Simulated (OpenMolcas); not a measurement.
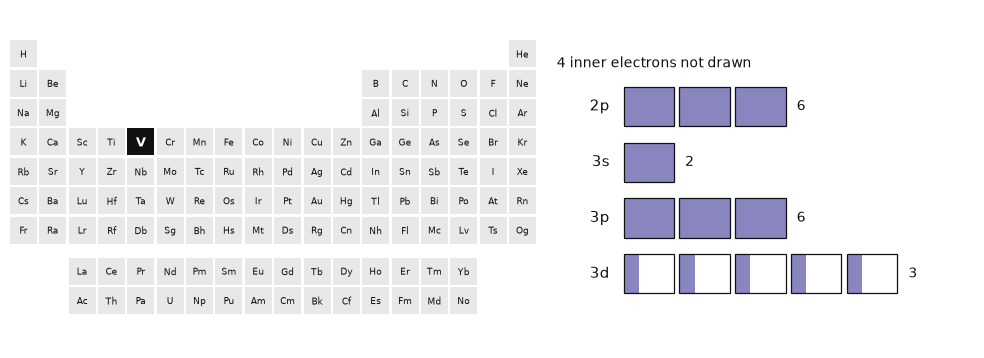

Figure 1. Left, the place of vanadium in the periodic table; right, the outer shells of the leading configuration of the lowest level: a box for each of the 2l + 1 orbitals, shaded by the share of the shell that is filled, with the electron count at the right.

## V²⁺: multiconfigurational calculation (part 1 of 2)

System: V²⁺, among 6 point charges of −1 e at 2.08 Å, trigonal antiprism (D3d), axial distortion 0.94, whose field is part of the energies.
Method: state-averaged CASSCF, active space 3 electrons in the shell 3d, basis ANO-RCC-VTZP, DKH2 scalar Hamiltonian, spin-orbit coupling by RASSI with atomic mean-field integrals (OpenMolcas).

**Input**
```
&GATEWAY
Coord
1

V 0.0 0.0 0.0
Basis=ANO-RCC-VTZP
Group=XYZ
NoMove
AngMom=0.0 0.0 0.0
AMFI
XField
3 Angstrom 0
0.000000 1.626728 1.296209 -1.000000
1.408788 -0.813364 1.296209 -1.000000
1.408788 0.813364 -1.296209 -1.000000
&SEWARD
&RASSCF
FileOrb=start.orb
Symmetry=1
Spin=4
nActEl=3 0 0
Inactive=3 6
Ras2=5 0
CIRoot=10 10 1
SDav=10
CIMx=300
Iter=120 100
PrWF=0.3
OrbListing=Nothing
MaxOrb=0
>>> COPY $Project.JobIph JOB001
&RASSCF
FileOrb=start.orb
Symmetry=1
Spin=2
nActEl=3 0 0
Inactive=3 6
Ras2=5 0
CIRoot=40 40 1
SDav=40
CIMx=300
Iter=120 100
PrWF=0.3
OrbListing=Nothing
MaxOrb=0
>>> COPY $Project.JobIph JOB002
&RASSI
NrOfJobIphs=2 10 40
1 2 3 4 5 6 7 8 9 10
1 2 3 4 5 6 7 8 9 10 11 12 13 14 15 16 17 18 19 20 21 22 23 24 25 26 27
28 29 30 31 32 33 34 35 36 37 38 39 40
IphNames
JOB001
JOB002
EJob
SpinOrbit
DIPRint=1.0
SOCoupling=1000.0
Subsets=2
Property=9
'ANGMOM' 1 'ANGMOM' 2 'ANGMOM' 3 'MLTPL  1' 1 'MLTPL  1' 2 'MLTPL  1' 3
'AMFI' 1 'AMFI' 2 'AMFI' 3
SOProperty=3
'ANGMOM' 1 'ANGMOM' 2 'ANGMOM' 3
```

The file start.orb holds starting orbitals from an earlier step. A driver script formed the levels outside the program, from RASSI's spin-orbit matrix and the active-space energies, averaged over the components of each term or state.

Launched with:
```bash
OMP_NUM_THREADS=1 MOLCAS_MEM=1689 MOLCAS_PROJECT=a pymolcas a.inp > a.log  # once for each step of the input, in one work folder
```

**Output (extracts)**
```
--- SEWARD ---
Basis set label: V.ANO-RCC...6S5P3D2F1G.

      Electronic valence basis set:
      ------------------
      Associated Effective Charge  23.000000 au
      Associated Actual Charge     23.000000 au
      Nuclear Model: Point charge

      Shell  nPrim  nBasis  Cartesian Spherical Contaminant
         s      21       6        X
         p      15       5        X
         d      10       3                 X
         f       6       2                 X
         g       4       1                 X
                  Relativistic Douglas-Kroll-Hess integrals:
                    - DKH order of Hamiltonian: 2
                    - DKH order of Properties : 0
                  Atomic mean-field integrals
--- RASSCF ---
Wave function specifications:
      -----------------------------

      Number of closed shell electrons          18
      Number of electrons in active shells       3
      Max number of holes in RAS1 space          0
      Max nr of electrons in RAS3 space          0
      Number of inactive orbitals                9
      Number of active orbitals                  5
      Number of secondary orbitals              45
      Spin quantum number                      1.5
      State symmetry                             1
Orbital specifications:
      -----------------------

      Symmetry species                           1   2
                                                ag  au
      Frozen orbitals                            0   0
      Inactive orbitals                          3   6
      Active orbitals                            5   0
      RAS1 orbitals                              0   0
      RAS2 orbitals                              5   0
      RAS3 orbitals                              0   0
      Secondary orbitals                        22  23
      Deleted orbitals                           0   0
      Number of basis functions                 30  29
      Number of CSFs                            10
      Number of root(s) required                10
      Iter CI   SX   CI       RASSCF       Energy    max ROT     max BLB   max BLB  Level Ln srch  Step   QN
          iter iter root      energy       change     param      element    value   shift minimum  type update
 Nr of preliminary CI iterations:   1
        1   1   10    0  -950.41043309    0.00E+00   1.05E-01*   6  12 2 -1.27E-01*  0.58   0.00    SX    NO
        2   1   10    0  -950.45258387   -4.22E-02* -1.79E-02    5  11 2  6.68E-02*  0.68   0.00    SX    NO
        3   1    9    0  -950.45694713   -4.36E-03*  1.31E-02    7  15 1  9.48E-03*  0.67   0.00    SX    NO
        4   1    9    0  -950.45757772   -6.31E-04*  5.20E-03    5  11 2  6.59E-03*  0.68   0.00    SX    NO
        5   1    8    0  -950.45770019   -1.22E-04*  4.21E-03    5  11 2  1.68E-03*  0.68   1.82    LS   YES
        6   1    8    0  -950.45773157   -3.14E-05*  3.12E-03    3  11 1  2.45E-03*  0.68   1.02    QN   YES
        7   1    7    0  -950.45774210   -1.05E-05* -3.34E-03    6   9 1  7.31E-04*  0.68   1.30    QN   YES
        8   1    7    0  -950.45774653   -4.44E-06* -2.81E-03    6   9 1  3.68E-04*  0.68   1.85    LS   YES
        9   1    7    0  -950.45774771   -1.18E-06*  3.91E-04    3  11 1 -6.82E-04*  0.68   1.01    QN   YES
       10   1    7    0  -950.45774839   -6.83E-07*  2.22E-04    5  14 2 -1.84E-04*  0.68   1.34    QN   YES
       11   1    6    0  -950.45774846   -7.00E-08* -1.31E-04    5  11 2 -2.99E-05   0.68   1.13    QN   YES
       12   1    5    0  -950.45774847   -8.85E-09  -2.87E-04    6  10 1  2.09E-05   0.68   2.28    QN   YES
      Convergence after 12 iterations
       13   1    5    0  -950.45774848   -9.19E-09  -2.87E-04    6   9 2 -2.04E-05   0.68   2.28    QN   YES
      Natural orbitals and occupation numbers for root  1
      sym 1:   0.996533   0.003467   1.000000   0.003467   0.996533
      Natural orbitals and occupation numbers for root  2
      sym 1:   0.762240   0.237760   1.000000   0.237760   0.762240
      Natural orbitals and occupation numbers for root  3
      sym 1:   0.762240   1.000000   0.237760   0.237760   0.762240
::    RASSCF root number  1 Total energy:   -950.49709300
::    RASSCF root number  2 Total energy:   -950.48214259
::    RASSCF root number  3 Total energy:   -950.48214259
::    RASSCF root number  4 Total energy:   -950.47887226
::    RASSCF root number  5 Total energy:   -950.46971128
::    RASSCF root number  6 Total energy:   -950.46788275
::    RASSCF root number  7 Total energy:   -950.46788274
::    RASSCF root number  8 Total energy:   -950.41410636
::    RASSCF root number  9 Total energy:   -950.41410635
::    RASSCF root number 10 Total energy:   -950.40354491
--- RASSCF ---
Wave function specifications:
      -----------------------------

      Number of closed shell electrons          18
      Number of electrons in active shells       3
      Max number of holes in RAS1 space          0
      Max nr of electrons in RAS3 space          0
      Number of inactive orbitals                9
      Number of active orbitals                  5
      Number of secondary orbitals              45
      Spin quantum number                      0.5
      State symmetry                             1
Orbital specifications:
      -----------------------

      Symmetry species                           1   2
                                                ag  au
      Frozen orbitals                            0   0
      Inactive orbitals                          3   6
      Active orbitals                            5   0
      RAS1 orbitals                              0   0
      RAS2 orbitals                              5   0
      RAS3 orbitals                              0   0
      Secondary orbitals                        22  23
      Deleted orbitals                           0   0
      Number of basis functions                 30  29
      Number of CSFs                            40
      Number of root(s) required                40
      Iter CI   SX   CI       RASSCF       Energy    max ROT     max BLB   max BLB  Level Ln srch  Step   QN
          iter iter root      energy       change     param      element    value   shift minimum  type update
 Nr of preliminary CI iterations:   1
        1   1    9    0  -950.36195180    0.00E+00   1.41E-02    5  13 1 -1.06E-02*  0.68   0.00    SX    NO
        2   1    9    0  -950.36291658   -9.65E-04* -4.68E-03    4  11 2 -9.89E-03*  0.67   0.00    SX    NO
        3   1    9    0  -950.36310145   -1.85E-04*  2.74E-03    4  11 2 -2.35E-03*  0.66   0.00    SX    NO
        4   1    8    0  -950.36314583   -4.44E-05*  1.65E-03    4  11 2 -1.60E-03*  0.66   0.00    SX    NO
        5   1    7    0  -950.36315914   -1.33E-05*  2.42E-03    6  12 2 -6.56E-04*  0.66   2.48    LS   YES
        6   1    8    0  -950.36316653   -7.40E-06*  1.77E-03    5  10 2  7.20E-04*  0.66   1.01    QN   YES
        7   1    7    0  -950.36317057   -4.04E-06*  2.41E-02    4  11 2  3.45E-04*  0.66   2.50    QN   YES
        8   1    8    0  -950.36320230   -3.17E-05* -1.23E-02    3  11 1  1.55E-03*  0.66   1.25    QN   YES
        9   1    8    0  -950.36321279   -1.05E-05* -2.07E-02    3  11 1  1.41E-03*  0.66   2.23    QN   YES
       10   1    8    0  -950.36322866   -1.59E-05* -1.08E-02    5  10 2 -6.43E-04*  0.66   1.48    QN   YES
       11   1    7    0  -950.36323764   -8.99E-06* -2.92E-03    6   9 1 -4.04E-04*  0.65   1.56    QN   YES
       12   1    7    0  -950.36324147   -3.83E-06* -1.17E-03    3  11 1 -4.69E-04*  0.65   1.31    QN   YES
       13   1    7    0  -950.36324217   -6.99E-07*  4.22E-04    3  11 1 -1.50E-04*  0.65   1.30    QN   YES
       14   1    6    0  -950.36324227   -1.02E-07*  7.84E-05    5  16 1 -2.25E-05   0.65   1.21    QN   YES
       15   1    5    0  -950.36324228   -8.78E-09  -2.57E-05    3  11 1  1.62E-05   0.65   1.17    QN   YES
      Convergence after 15 iterations
       16   1    5    0  -950.36324228   -5.15E-10  -2.57E-05    3  11 1  3.72E-06   0.65   1.17    QN   YES
      Natural orbitals and occupation numbers for root  1
      sym 1:   1.059633   0.117412   0.077924   0.829071   0.915959
      Natural orbitals and occupation numbers for root  2
      sym 1:   0.915969   0.079035   0.116243   1.059633   0.829120
      Natural orbitals and occupation numbers for root  3
      sym 1:   0.925873   0.171163   0.115741   0.877824   0.909399
::    RASSCF root number  1 Total energy:   -950.42302571
::    RASSCF root number  2 Total energy:   -950.42302571
::    RASSCF root number  3 Total energy:   -950.42086843
::    RASSCF root number  4 Total energy:   -950.42086843
::    RASSCF root number  5 Total energy:   -950.42009694
::    RASSCF root number  6 Total energy:   -950.41609525
::    RASSCF root number  7 Total energy:   -950.41018907
::    RASSCF root number  8 Total energy:   -950.40911565
::    RASSCF root number  9 Total energy:   -950.40911565
::    RASSCF root number 10 Total energy:   -950.39929754
::    RASSCF root number 11 Total energy:   -950.39900473
::    RASSCF root number 12 Total energy:   -950.39900473
::    RASSCF root number 13 Total energy:   -950.39861384
::    RASSCF root number 14 Total energy:   -950.39861384
::    RASSCF root number 15 Total energy:   -950.39640177
::    RASSCF root number 16 Total energy:   -950.39050749
::    RASSCF root number 17 Total energy:   -950.39050749
::    RASSCF root number 18 Total energy:   -950.38468702
::    RASSCF root number 19 Total energy:   -950.38401155
::    RASSCF root number 20 Total energy:   -950.38401155
::    RASSCF root number 21 Total energy:   -950.38231413
::    RASSCF root number 22 Total energy:   -950.38231413
::    RASSCF root number 23 Total energy:   -950.37722449
::    RASSCF root number 24 Total energy:   -950.37517252
::    RASSCF root number 25 Total energy:   -950.37388964
::    RASSCF root number 26 Total energy:   -950.37388963
::    RASSCF root number 27 Total energy:   -950.36450257
::    RASSCF root number 28 Total energy:   -950.36450256
::    RASSCF root number 29 Total energy:   -950.33023818
::    RASSCF root number 30 Total energy:   -950.32939340
```

(Continued in part 2.) Outcome of the run: converged.

Time and hardware: the OpenMolcas run behind this took 13 s of wall time on one thread of Intel Xeon Platinum 8488C (Sapphire Rapids). The host was shared, so the time is rough.
